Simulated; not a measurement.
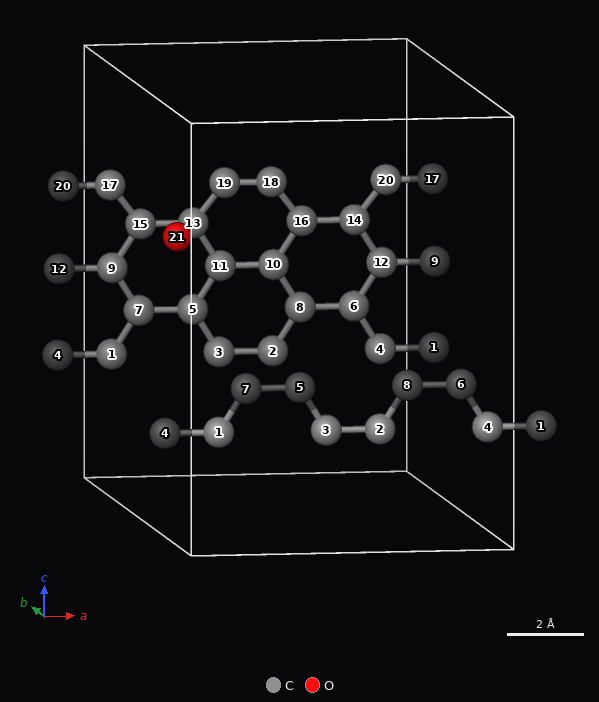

*The starting structure (ball-and-stick view of the cell of the calculation, with the vacuum cut short, seen slightly off an axis; neighbours outside the cell are drawn fainter; atoms are numbered from 1 in the order of the input). An atom can appear more than once, as a periodic image.*

**Geometry relaxation, with input and output: C₂₀O (part 1 of 2)**

C₂₀O (slab, 21 atoms in the cell), computed with DFT PBE, scalar-relativistic, plane waves, PAW, PAW set soft_1, no spin polarisation.

The structure derives from a Materials Project entry. The input holds or restrains some coordinates. Forces given for the steps count only the free coordinates. Figures and captions count atoms from 1; the log counts them from 0 in places.

The input
```yaml
crystal:
  lattice:
    - [8.5436715405, 0.0, 0.0]
    - [-2.1359178851, 8.6110540208, 0.0]
    - [0.0, 0.0, 20.2788032239]
  atoms:
    - { symbol: C, position: [0.0782061927, 0.9794914374, 0.197250299] }
    - { symbol: C, position: [0.5782061927, 0.9794914374, 0.197250299] }
    - { symbol: C, position: [0.411539526, 0.9794914374, 0.197250299] }
    - { symbol: C, position: [0.911539526, 0.9794914374, 0.197250299] }
    - { symbol: C, position: [0.3230790521, 0.9589828748, 0.2574344206] }
    - { symbol: C, position: [0.823079052, 0.9589828748, 0.2574344206] }
    - { symbol: C, position: [0.1564123854, 0.9589828748, 0.2574344206] }
    - { symbol: C, position: [0.6564123854, 0.9589828748, 0.2574344206] }
    - { symbol: C, position: [0.0669022322, 0.9383832545, 0.3175270258] }
    - { symbol: C, position: [0.5669022322, 0.9383832545, 0.3175270258] }
    - { symbol: C, position: [0.4022890672, 0.9383830569, 0.3175270292] }
    - { symbol: C, position: [0.9022890672, 0.9383830569, 0.3175270292] }
    - { symbol: C, position: [0.3111132839, 0.9176696404, 0.3778998177] }
    - { symbol: C, position: [0.8111132839, 0.9176696404, 0.3778998177] }
    - { symbol: C, position: [0.1477212297, 0.9176696493, 0.3778997293] }
    - { symbol: C, position: [0.6477212297, 0.9176696493, 0.3778997293] }
    - { symbol: C, position: [0.0473700365, 0.898797004, 0.4329048735] }
    - { symbol: C, position: [0.5473700365, 0.898797004, 0.4329048735] }
    - { symbol: C, position: [0.4020265048, 0.8987962851, 0.4329053903] }
    - { symbol: C, position: [0.9020265048, 0.8987962851, 0.4329053903] }
    - { symbol: O, position: [0.1723700365, 1.648797004, 0.3886271957] }
basis:
  ecutwfc: 420
kpoints:
  mp_grid: { grid: [4, 3, 1] }
hamiltonian:
  xc: pbe
  pseudopotentials: { kind: paw, paw: { folder: soft_1 } }
scf:
  occupations: { method: gaussian, width: 0.1 }
output:
  forces: true
  eigenvalues: true
relax:
  adjacent_minimum: "off"
  f_tol: 0.025
  max_steps: 16
  constraints:
    - { sites: [0, 1, 2, 3, 4, 5, 6, 7, 8, 9, 10, 11, 12, 13, 14, 15, 16, 17, 18, 19] }
    - { sites: [20], fix: xy }
efield:
  axis: 3
  dipole_correction: true
  ramp_width: 0.04
```

Launched with:
```bash
dft run input.yaml --threads 4 --pin off --max-ram 12288MiB --backend cpu --events-out ev --progress --plain --runs-dir out
```

Output
```
Engine: dft, aarch64-unknown-linux-gnu
Pseudopotentials: kind: paw
Pseudopotential: C, paw, valence charge 4, recommended cutoff 420 eV (normal), [file]
Pseudopotential: O, paw, valence charge 6, recommended cutoff 420 eV (normal), [file]
Functional definition: PBE
  parameter kappa = 0.804
  parameter beta = 0.06672455060314922
  exchange = pbe_x(kappa = kappa, mu = beta*pi^2/3)
  correlation = pbe_c(beta = beta)
Crystal: 21 atoms, lattice volume = 1491.912 Å³
Basis set: ecut = 420 eV, 29123 PW (Γ), exchange–correlation on 120×120×288 points (8 copies of the dense FFT grid, shifted against one another)
Bands: 64, of which v1, the nominal top of the filled ones, is band 43 counted from 1 (42 counted from 0)
Symmetry: 1 space group operations
Space group: P1 (ITA 1), of the structure as read, at distance tolerance 1.1e-4 Å
k-points: 7 of 12 (time reversal used)
Non-local potential: C, projectors of the file, l = 0: 2, l = 1: 2, l = 2: 1
Non-local potential: O, projectors of the file, l = 0: 2, l = 1: 2, l = 2: 1
PAW form: soft (Blöchl's): semilocal exchange-correlation on the pseudo side does not see the compensation charge
PAW one-centre angular grid: C, 110 points (default); XC on 64 Gauss nodes
PAW one-centre angular grid: O, 110 points (default); XC on 64 Gauss nodes
Initial wavefunctions: pseudopotential atomic-orbital guess
Functional: x = pbe(κ = 0.804, μ = 0.2195149727645171), c = pbe(β = 0.06672455060314922)
SCF iter   1: F=—  HF=-5573.185267 eV  |F-HF|=—  |Δ(HF+E_count)|=         —  Δρ=4.85e-2  dr2=3.43e1  ethr=3.10e-3  p=0.000 e·Å  D=1.21e-7 V/Å  ΔV_dip=-0.00 eV  dr2_dipole=3.55e-1  V_vac-E_F(+/−)=8.92/8.92 eV  ⟨swp⟩=13.0  Hψ=2910  notcnv=0  defer=34
efield: sawtooth ramp at fractional position 0.7951 (placed from the atoms, in the widest stretch of the axis that holds none; the zero of the levels goes with the place), width 0.0400; the density the first Hamiltonian is built on has a dipole p = 0.000 e·Å; the dipole correction subtracts the counter field D = 1.21e-7 V/Å, which shifts the + side's vacuum level by -0.00 eV against the − side's; the planar-averaged density in the ramp window peaks in size at 3.3e-7 e/Å³
preconditioner: auto → Resta (q_TF=auto, 1.696 Å⁻¹)  ε∞=1.4  [insulator: Δε(μ)=0.326 eV  Ē_g=13.090 eV  σ=0.100 eV  W_gap=0.98  n_scr=118 (ndim 8)  ℏωp=8.7 eV  f_vac=0.767  D(μ)=0.67/eV (n_scr^D=0)  ε∞_Penn≈1.4  vacuum switching on, ρ_ref=1.2e-2 e/Å³]
SCF iter   2: F=—  HF=-5584.313017 eV  |F-HF|=—  |Δ(HF+E_count)|=    1.11e1  Δρ=8.22e-2  dr2=2.61e2  ethr=3.10e-3  p=-1.069 e·Å  D=-1.30e-1 V/Å  ΔV_dip=2.63 eV  dr2_dipole=2.47e1  V_vac-E_F(+/−)=7.02/4.39 eV  ⟨swp⟩=3.4  Hψ=1027  notcnv=0  defer=101  recentre
SCF iter   3: F=—  HF=-5571.323338 eV  |F-HF|=—  |Δ(HF+E_count)|=    1.30e1  Δρ=4.75e-2  dr2=6.13e1  ethr=3.10e-3  p=0.713 e·Å  D=8.65e-2 V/Å  ΔV_dip=-1.75 eV  dr2_dipole=4.79e0  V_vac-E_F(+/−)=6.58/8.34 eV  ⟨swp⟩=3.0  Hψ=944  notcnv=0  defer=98
SCF iter   4: F=—  HF=-5563.437682 eV  |F-HF|=—  |Δ(HF+E_count)|=    7.89e0  Δρ=2.97e-2  dr2=2.64e1  ethr=3.10e-3  p=0.301 e·Å  D=3.65e-2 V/Å  ΔV_dip=-0.74 eV  dr2_dipole=1.59e0  V_vac-E_F(+/−)=6.84/7.58 eV  ⟨swp⟩=2.4  Hψ=887  notcnv=0  defer=90
SCF iter   5: F=—  HF=-5561.186643 eV  |F-HF|=—  |Δ(HF+E_count)|=    2.25e0  Δρ=1.32e-2  dr2=1.76e0  ethr=3.10e-3  p=0.191 e·Å  D=2.31e-2 V/Å  ΔV_dip=-0.47 eV  dr2_dipole=2.14e-3  V_vac-E_F(+/−)=5.64/6.11 eV  ⟨swp⟩=2.1  Hψ=825  notcnv=0  defer=109
SCF iter   6: F=—  HF=-5561.157369 eV  |F-HF|=—  |Δ(HF+E_count)|=   2.93e-2  Δρ=1.04e-2  dr2=3.46e0  ethr=2.04e-3  p=0.110 e·Å  D=1.33e-2 V/Å  ΔV_dip=-0.27 eV  dr2_dipole=1.92e-1  V_vac-E_F(+/−)=6.05/6.32 eV  ⟨swp⟩=2.0  Hψ=570  notcnv=0  defer=91
SCF iter   7: F=—  HF=-5561.099350 eV  |F-HF|=—  |Δ(HF+E_count)|=   5.80e-2  Δρ=9.15e-3  dr2=1.67e0  ethr=2.04e-3  p=0.090 e·Å  D=1.10e-2 V/Å  ΔV_dip=-0.22 eV  dr2_dipole=4.69e-3  V_vac-E_F(+/−)=5.88/6.11 eV  ⟨swp⟩=2.0  Hψ=422  notcnv=0  defer=91
SCF iter   8: F=—  HF=-5561.056384 eV  |F-HF|=—  |Δ(HF+E_count)|=   4.30e-2  Δρ=1.20e-2  dr2=3.34e0  ethr=1.94e-3  p=0.036 e·Å  D=4.42e-3 V/Å  ΔV_dip=-0.09 eV  dr2_dipole=1.37e-1  V_vac-E_F(+/−)=5.98/6.07 eV  ⟨swp⟩=1.0  Hψ=518  notcnv=0  defer=91
SCF iter   9: F=—  HF=-5560.999881 eV  |F-HF|=—  |Δ(HF+E_count)|=   5.65e-2  Δρ=5.32e-3  dr2=8.24e-1  ethr=1.94e-3  p=0.010 e·Å  D=1.27e-3 V/Å  ΔV_dip=-0.03 eV  dr2_dipole=4.19e-2  V_vac-E_F(+/−)=6.13/6.16 eV  ⟨swp⟩=1.0  Hψ=357  notcnv=0  defer=91
SCF iter  10: F=—  HF=-5560.978521 eV  |F-HF|=—  |Δ(HF+E_count)|=   2.14e-2  Δρ=1.87e-3  dr2=1.14e-1  ethr=9.59e-4  p=0.049 e·Å  D=6.00e-3 V/Å  ΔV_dip=-0.12 eV  dr2_dipole=8.23e-3  V_vac-E_F(+/−)=6.16/6.28 eV  ⟨swp⟩=1.0  Hψ=357  notcnv=0  defer=91
SCF iter  11: F=—  HF=-5560.973736 eV  |F-HF|=—  |Δ(HF+E_count)|=   4.78e-3  Δρ=1.41e-3  dr2=5.98e-2  ethr=1.32e-4  p=0.032 e·Å  D=3.91e-3 V/Å  ΔV_dip=-0.08 eV  dr2_dipole=2.92e-3  V_vac-E_F(+/−)=6.15/6.23 eV  ⟨swp⟩=2.0  Hψ=617  notcnv=0  defer=91
SCF iter  12: F=—  HF=-5560.972513 eV  |F-HF|=—  |Δ(HF+E_count)|=   1.22e-3  Δρ=8.06e-4  dr2=2.28e-2  ethr=6.95e-5  p=0.035 e·Å  D=4.19e-3 V/Å  ΔV_dip=-0.08 eV  dr2_dipole=1.30e-3  V_vac-E_F(+/−)=6.15/6.24 eV  ⟨swp⟩=1.3  Hψ=359  notcnv=0  defer=91
SCF iter  13: F=—  HF=-5560.972007 eV  |F-HF|=—  |Δ(HF+E_count)|=   5.06e-4  Δρ=2.52e-4  dr2=1.39e-3  ethr=2.65e-5  p=0.041 e·Å  D=4.97e-3 V/Å  ΔV_dip=-0.10 eV  dr2_dipole=3.52e-6  V_vac-E_F(+/−)=6.16/6.26 eV  ⟨swp⟩=1.1  Hψ=358  notcnv=0  defer=91
SCF iter  14: F=—  HF=-5560.971886 eV  |F-HF|=—  |Δ(HF+E_count)|=   1.22e-4  Δρ=1.97e-4  dr2=1.34e-3  ethr=1.61e-6  p=0.038 e·Å  D=4.60e-3 V/Å  ΔV_dip=-0.09 eV  dr2_dipole=1.18e-4  V_vac-E_F(+/−)=6.16/6.26 eV  ⟨swp⟩=2.0  Hψ=474  notcnv=0  defer=91
SCF iter  15: F=—  HF=-5560.971859 eV  |F-HF|=—  |Δ(HF+E_count)|=   2.69e-5  Δρ=1.06e-4  dr2=3.29e-4  ethr=1.56e-6  p=0.040 e·Å  D=4.82e-3 V/Å  ΔV_dip=-0.10 eV  dr2_dipole=1.30e-5  V_vac-E_F(+/−)=6.16/6.26 eV  ⟨swp⟩=1.0  Hψ=357  notcnv=0  defer=91
SCF iter  16: F=—  HF=-5560.971855 eV  |F-HF|=—  |Δ(HF+E_count)|=   4.27e-6  Δρ=4.23e-5  dr2=4.24e-5  ethr=3.83e-7  p=0.039 e·Å  D=4.76e-3 V/Å  ΔV_dip=-0.10 eV  dr2_dipole=5.06e-7  V_vac-E_F(+/−)=6.17/6.26 eV  ⟨swp⟩=1.4  Hψ=360  notcnv=0  defer=91
SCF iter  17: F=-5560.971853 eV  HF=-5560.971853 eV  |F-HF|=3.02e-8  |Δ(HF+E_count)|=   2.01e-6  Δρ=9.25e-6  dr2=7.86e-7  ethr=1.82e-8  p=0.039 e·Å  D=4.77e-3 V/Å  ΔV_dip=-0.10 eV  dr2_dipole=1.49e-8  V_vac-E_F(+/−)=6.17/6.26 eV  ⟨swp⟩=27.9  Hψ=3609  notcnv=0
SCF 1 converged in 17 iterations: F = -5560.971853 eV  dr2 = 7.86e-7
  greatest PAW one-centre occupation: 0.884 electrons in one spin orbital (limit 2), on the O atom at site 20 (counted from 0), in its partial waves of l = 0
relax step   1: F+E_penalty+E_count = -5560.97185286 eV  Δ(F+E_penalty+E_count) = +0.000e0 eV  max|allowed force component| = 3.676e-2 eV/Å  Δτ_max = 0.0000 Å  (17 SCF iters, dr2 threshold 1.56e-5 eV, accepted)
Initial density: handed on by an earlier stage of this run
Initial wavefunctions: those handed on with the density
iter 1 solved again at ethr=1.66e-5 eV; its pass at ethr=3.10e-3 eV (dr2=1.43e-2 eV) is discarded
SCF iter   1: F=—  HF=-5560.975059 eV  |F-HF|=—  |Δ(HF+E_count)|=         —  Δρ=1.90e-3  dr2=1.50e-2  ethr=1.66e-5  p=0.039 e·Å  D=4.77e-3 V/Å  ΔV_dip=-0.10 eV  dr2_dipole=1.54e-5  V_vac-E_F(+/−)=6.17/6.27 eV  ⟨swp⟩=2.0  Hψ=1109  notcnv=0  defer=73
efield: sawtooth ramp at fractional position 0.7951 (handed on by an earlier solve), width 0.0400; the density the first Hamiltonian is built on has a dipole p = 0.039 e·Å; the dipole correction subtracts the counter field D = 4.77e-3 V/Å, which shifts the + side's vacuum level by -0.10 eV against the − side's; the planar-averaged density in the ramp window peaks in size at 4.0e-7 e/Å³
preconditioner: auto → LDOS  [insulator: Δε(μ)=0.133 eV  Ē_g=12.041 eV  σ=0.100 eV  W_gap=0.61  n_scr=118 (ndim 8)  ℏωp=8.9 eV  f_vac=0.786  D(μ)=12.80/eV (n_scr^D=52)  ε∞_Penn≈1.5  β→1.0]
SCF iter   2: F=—  HF=-5560.977303 eV  |F-HF|=—  |Δ(HF+E_count)|=   2.24e-3  Δρ=2.69e-3  dr2=3.09e-2  ethr=1.66e-5  p=0.049 e·Å  D=5.89e-3 V/Å  ΔV_dip=-0.12 eV  dr2_dipole=6.95e-6  V_vac-E_F(+/−)=6.15/6.27 eV  ⟨swp⟩=2.0  Hψ=627  notcnv=0  defer=73
SCF iter   3: F=—  HF=-5560.973581 eV  |F-HF|=—  |Δ(HF+E_count)|=   3.72e-3  Δρ=3.25e-4  dr2=1.36e-3  ethr=1.66e-5  p=0.048 e·Å  D=5.86e-3 V/Å  ΔV_dip=-0.12 eV  dr2_dipole=1.63e-6  V_vac-E_F(+/−)=6.15/6.27 eV  ⟨swp⟩=1.7  Hψ=362  notcnv=0  defer=73
SCF iter   4: F=—  HF=-5560.973665 eV  |F-HF|=—  |Δ(HF+E_count)|=   8.45e-5  Δρ=5.18e-4  dr2=1.31e-3  ethr=1.58e-6  p=0.051 e·Å  D=6.17e-3 V/Å  ΔV_dip=-0.13 eV  dr2_dipole=2.21e-5  V_vac-E_F(+/−)=6.14/6.27 eV  ⟨swp⟩=2.0  Hψ=623  notcnv=0  defer=73
SCF iter   5: F=—  HF=-5560.973594 eV  |F-HF|=—  |Δ(HF+E_count)|=   7.13e-5  Δρ=2.43e-4  dr2=2.85e-4  ethr=1.53e-6  p=0.052 e·Å  D=6.30e-3 V/Å  ΔV_dip=-0.13 eV  dr2_dipole=4.67e-6  V_vac-E_F(+/−)=6.14/6.27 eV  ⟨swp⟩=1.0  Hψ=357  notcnv=0  defer=73
SCF iter   6: F=—  HF=-5560.973594 eV  |F-HF|=—  |Δ(HF+E_count)|=   4.69e-7  Δρ=9.58e-5  dr2=7.30e-5  ethr=3.31e-7  p=0.053 e·Å  D=6.38e-3 V/Å  ΔV_dip=-0.13 eV  dr2_dipole=2.33e-7  V_vac-E_F(+/−)=6.14/6.27 eV  ⟨swp⟩=1.0  Hψ=357  notcnv=0  defer=73
SCF iter   7: F=—  HF=-5560.973561 eV  |F-HF|=—  |Δ(HF+E_count)|=   3.29e-5  Δρ=1.78e-5  dr2=4.50e-6  ethr=8.49e-8  p=0.053 e·Å  D=6.49e-3 V/Å  ΔV_dip=-0.13 eV  dr2_dipole=2.74e-7  V_vac-E_F(+/−)=6.14/6.27 eV  ⟨swp⟩=1.6  Hψ=361  notcnv=0  defer=73
SCF iter   8: F=—  HF=-5560.973564 eV  |F-HF|=—  |Δ(HF+E_count)|=   3.71e-6  Δρ=1.29e-5  dr2=1.23e-6  ethr=5.24e-9  p=0.054 e·Å  D=6.55e-3 V/Å  ΔV_dip=-0.13 eV  dr2_dipole=4.10e-9  V_vac-E_F(+/−)=6.14/6.27 eV  ⟨swp⟩=2.0  Hψ=486  notcnv=0  defer=73
SCF iter   9: F=—  HF=-5560.973564 eV  |F-HF|=—  |Δ(HF+E_count)|=   1.97e-7  Δρ=4.84e-6  dr2=1.46e-7  ethr=1.43e-9  p=0.054 e·Å  D=6.56e-3 V/Å  ΔV_dip=-0.13 eV  dr2_dipole=3.02e-11  V_vac-E_F(+/−)=6.14/6.27 eV  ⟨swp⟩=1.6  Hψ=361  notcnv=0  defer=73
SCF iter  10: F=-5560.973565 eV  HF=-5560.973564 eV  |F-HF|=3.63e-7  |Δ(HF+E_count)|=   2.87e-7  Δρ=2.22e-6  dr2=4.06e-8  ethr=1.16e-10  p=0.054 e·Å  D=6.56e-3 V/Å  ΔV_dip=-0.13 eV  dr2_dipole=2.06e-10  V_vac-E_F(+/−)=6.14/6.27 eV  ⟨swp⟩=15.3  Hψ=2238  notcnv=0
SCF 2 converged in 10 iterations: F = -5560.973565 eV  dr2 = 4.06e-8
relax step   2: F+E_penalty+E_count = -5560.97356479 eV  Δ(F+E_penalty+E_count) = -1.712e-3 eV  max|allowed force component| = 1.000e-2 eV/Å  Δτ_max = 0.0720 Å  (10 SCF iters, accepted)
SCF iter   1: F=—  HF=-5560.973918 eV  |F-HF|=—  |Δ(HF+E_count)|=         —  Δρ=6.94e-4  dr2=2.02e-3  ethr=2.47e-5  p=0.054 e·Å  D=6.56e-3 V/Å  ΔV_dip=-0.13 eV  dr2_dipole=2.98e-6  V_vac-E_F(+/−)=6.14/6.27 eV  ⟨swp⟩=2.0  Hψ=839  notcnv=0  defer=49
efield: sawtooth ramp at fractional position 0.7951 (handed on by an earlier solve), width 0.0400; the density the first Hamiltonian is built on has a dipole p = 0.054 e·Å; the dipole correction subtracts the counter field D = 6.56e-3 V/Å, which shifts the + side's vacuum level by -0.13 eV against the − side's; the planar-averaged density in the ramp window peaks in size at 3.3e-7 e/Å³
preconditioner: auto → LDOS  [insulator: Δε(μ)=0.123 eV  Ē_g=12.039 eV  σ=0.100 eV  W_gap=0.59  n_scr=118 (ndim 8)  ℏωp=8.9 eV  f_vac=0.786  D(μ)=13.41/eV (n_scr^D=52)  ε∞_Penn≈1.5  β→1.0]
SCF iter   2: F=—  HF=-5560.974204 eV  |F-HF|=—  |Δ(HF+E_count)|=   2.86e-4  Δρ=9.92e-4  dr2=4.12e-3  ethr=2.34e-6  p=0.057 e·Å  D=6.97e-3 V/Å  ΔV_dip=-0.14 eV  dr2_dipole=8.52e-6  V_vac-E_F(+/−)=6.13/6.27 eV  ⟨swp⟩=2.0  Hψ=788  notcnv=0  defer=60
SCF iter   3: F=—  HF=-5560.973941 eV  |F-HF|=—  |Δ(HF+E_count)|=   2.63e-4  Δρ=6.82e-4  dr2=2.06e-3  ethr=2.34e-6  p=0.058 e·Å  D=7.07e-3 V/Å  ΔV_dip=-0.14 eV  dr2_dipole=1.68e-6  V_vac-E_F(+/−)=6.13/6.27 eV  ⟨swp⟩=2.0  Hψ=624  notcnv=0  defer=60
SCF iter   4: F=—  HF=-5560.973777 eV  |F-HF|=—  |Δ(HF+E_count)|=   1.64e-4  Δρ=3.07e-4  dr2=4.04e-4  ethr=2.34e-6  p=0.059 e·Å  D=7.11e-3 V/Å  ΔV_dip=-0.14 eV  dr2_dipole=8.79e-7  V_vac-E_F(+/−)=6.13/6.27 eV  ⟨swp⟩=1.0  Hψ=357  notcnv=0  defer=60
SCF iter   5: F=—  HF=-5560.973734 eV  |F-HF|=—  |Δ(HF+E_count)|=   4.30e-5  Δρ=6.11e-5  dr2=2.24e-5  ethr=4.70e-7  p=0.059 e·Å  D=7.13e-3 V/Å  ΔV_dip=-0.14 eV  dr2_dipole=3.95e-7  V_vac-E_F(+/−)=6.13/6.27 eV  ⟨swp⟩=1.0  Hψ=357  notcnv=0  defer=60
SCF iter   6: F=—  HF=-5560.973680 eV  |F-HF|=—  |Δ(HF+E_count)|=   5.36e-5  Δρ=3.98e-5  dr2=1.49e-5  ethr=2.60e-8  p=0.059 e·Å  D=7.18e-3 V/Å  ΔV_dip=-0.15 eV  dr2_dipole=4.83e-9  V_vac-E_F(+/−)=6.13/6.27 eV  ⟨swp⟩=2.0  Hψ=580  notcnv=0  defer=60
SCF iter   7: F=—  HF=-5560.973682 eV  |F-HF|=—  |Δ(HF+E_count)|=   1.63e-6  Δρ=8.18e-6  dr2=6.84e-7  ethr=1.74e-8  p=0.059 e·Å  D=7.21e-3 V/Å  ΔV_dip=-0.15 eV  dr2_dipole=1.00e-8  V_vac-E_F(+/−)=6.13/6.27 eV  ⟨swp⟩=1.3  Hψ=359  notcnv=0  defer=60
SCF iter   8: F=—  HF=-5560.973683 eV  |F-HF|=—  |Δ(HF+E_count)|=   8.63e-7  Δρ=4.86e-6  dr2=1.45e-7  ethr=7.95e-10  p=0.060 e·Å  D=7.23e-3 V/Å  ΔV_dip=-0.15 eV  dr2_dipole=1.74e-10  V_vac-E_F(+/−)=6.12/6.27 eV  ⟨swp⟩=2.0  Hψ=392  notcnv=0  defer=60
SCF iter   9: F=-5560.973683 eV  HF=-5560.973683 eV  |F-HF|=1.45e-7  |Δ(HF+E_count)|=   9.46e-9  Δρ=2.97e-6  dr2=4.63e-8  ethr=1.16e-10  p=0.060 e·Å  D=7.23e-3 V/Å  ΔV_dip=-0.15 eV  dr2_dipole=4.68e-11  V_vac-E_F(+/−)=6.12/6.27 eV  ⟨swp⟩=13.3  Hψ=2014  notcnv=0
SCF 3 converged in 9 iterations: F = -5560.973683 eV  dr2 = 4.63e-8
relax step   3: F+E_penalty+E_count = -5560.97368293 eV  Δ(F+E_penalty+E_count) = -1.181e-4 eV  max|allowed force component| = 1.359e-3 eV/Å  Δτ_max = 0.0271 Å  (9 SCF iters, accepted)
```

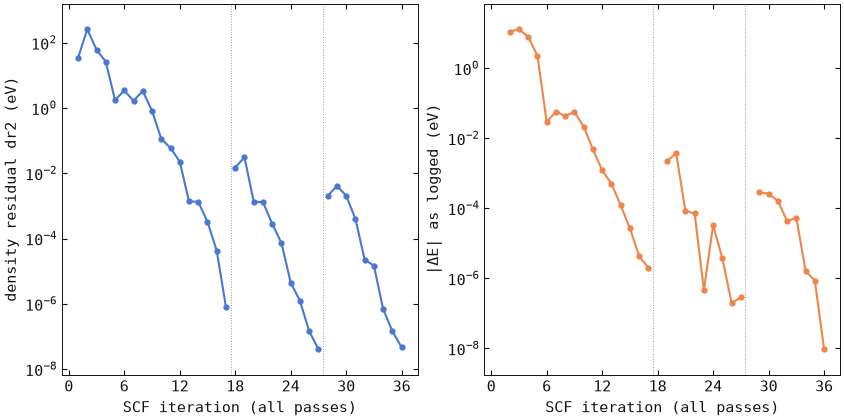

*Convergence of the self-consistent field: density residual dr2 and size of the energy change against the SCF iteration. The dotted lines part the SCF passes of the relaxation: geometry steps, rejected trials and re-solves on a re-selected basis.*

The passes take 17, 10 and 9 iterations.

Run time: the PBE relaxation behind this (21 atoms in its input) took 64 s of wall time on 4 threads of Arm Neoverse V1, with a peak memory of 2.3 GiB. The host was shared, so the time is rough. The program was a development build.
